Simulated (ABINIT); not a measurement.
## Ta: heat capacity C_V against temperature, fitted and tested on a withheld row

System: Ta, 1 Ta in the cell, space group Im-3m. Cell as run: a = 2.875, b = 2.875, c = 2.875 Å, angles 109.5, 109.5, 109.5°, 1 atoms. From the study “Ta (Im-3m): phonons and their coupling to the electrons”.

Method: DFT PBE, scalar-relativistic, plane waves, PseudoDojo norm-conserving pseudopotentials (ABINIT 10.8.3). Settings shared by all rows: cutoff 25 Ha, 12×12×12 k-mesh, nonlocal form Legendre, Gaussian occupations, smearing width 0.01 Ha, 4×4×4 q-mesh, DOS mesh 19×19×19. The electron-phonon coupling of Ta (Im-3m) is intermediate, λ = 0.83 with ω_log = 150 K, which gives an estimated Tc of 6.1 K at μ* = 0.13; the meshes were not tested. The base run prints -0.57 GPa, mostly the error of a finite basis; the relaxation, with a smoothed and higher cutoff, had brought the cell to rest. These are harmonic frequencies at zero temperature: anharmonic shifts and linewidths and thermal expansion are left out. Spin-orbit coupling is left out, which can matter for the heavy elements here.

Harmonic thermodynamic functions per atom, summed over the density of states scaled to three modes an atom; melting is ignored.

Computed values, one withheld:

| temperature (K) | heat capacity C_V (J/mol-atom/K) |
| --- | --- |
| 0 | 0.00 |
| 50 | 11.60 |
| 100 | 20.05 |
| 200 | ? |
| 300 | 24.32 |
| 400 | 24.59 |
| 500 | 24.72 |
| 600 | 24.78 |
| 700 | 24.83 |
| 800 | 24.85 |
| 900 | 24.87 |
| 1000 | 24.89 |

Choose a law, fit it, and give the withheld heat capacity C_V (temperature = 200 K).

**Law.** At high temperature the harmonic heat capacity approaches 3R as C_V = 3R (1 − Θ²/20T² + b/T⁴), a parabola in 1/T², with Θ the second-moment Debye temperature. Only rows above 0.85 × 3R are used. In symbols, C_V = c0 + c1 w + c2 w², w = 10⁴/T², with heat capacity C_V in J/mol-atom/K.

**Fit.** Least squares on 8 rows gives c0 = 24.9421, c1 = -5.669 and c2 = 0.63772.

| temperature (K) | w | computed | fit | computed − fit |
| --- | --- | --- | --- | --- |
| 300 | 0.11111 | 24.32 | 24.320 | 0.000 |
| 400 | 0.0625 | 24.59 | 24.590 | 0.000 |
| 500 | 0.04 | 24.72 | 24.716 | 0.004 |
| 600 | 0.027778 | 24.78 | 24.785 | -0.005 |
| 700 | 0.020408 | 24.83 | 24.827 | 0.003 |
| 800 | 0.015625 | 24.85 | 24.854 | -0.004 |
| 900 | 0.012346 | 24.87 | 24.872 | -0.002 |
| 1000 | 0.01 | 24.89 | 24.885 | 0.005 |

The intercept, 24.94, stands against 3R = 24.94 J/(mol K). From the linear term, Θ = √(−20 × 10⁴ c1 / c0) = 213 K.

**Prediction.** At temperature = 200 K, w = 0.25, so the law predicts 23.565 J/mol-atom/K. The computed value is 23.57 J/mol-atom/K, within one unit of its last digit of the prediction. The row lies beyond the fitted rows, so this is an extrapolation. The miss is of the size of the rounding of the printed values.

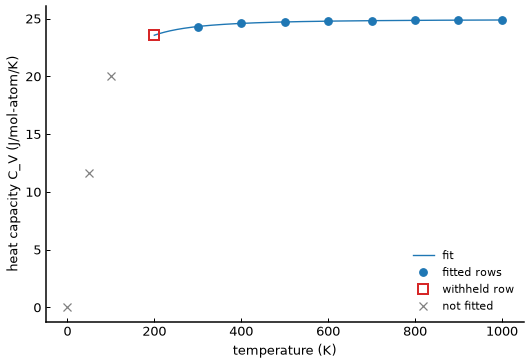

The rows, the fitted law and the withheld row.

Wall times in the study that this comes from, which may hold more runs than are used here (ABINIT, PBE, Ta, 1 atom, k-mesh 12×12×12, cutoff 25 Ha), on shared hosts:

| run | q-mesh | hardware | wall time |
| --- | --- | --- | --- |
| single point | – | 4 MPI ranks of AMD EPYC 9R14 (Zen 4) | 6.3 s |
| phonons by linear response | 4×4×4 | 4 MPI ranks of AMD EPYC 9R14 (Zen 4) | 14 min |
| phonon density of states | 4×4×4 | 1 thread of AMD EPYC 9R14 (Zen 4) | 0.79 s |

Each time is that of one step. Some steps read the files of earlier runs, which need not all be listed here.

[Hosts, paths, dates, database ids (printed as entryN), source tags and the programs' standing remarks are cut or masked in the printed files.]
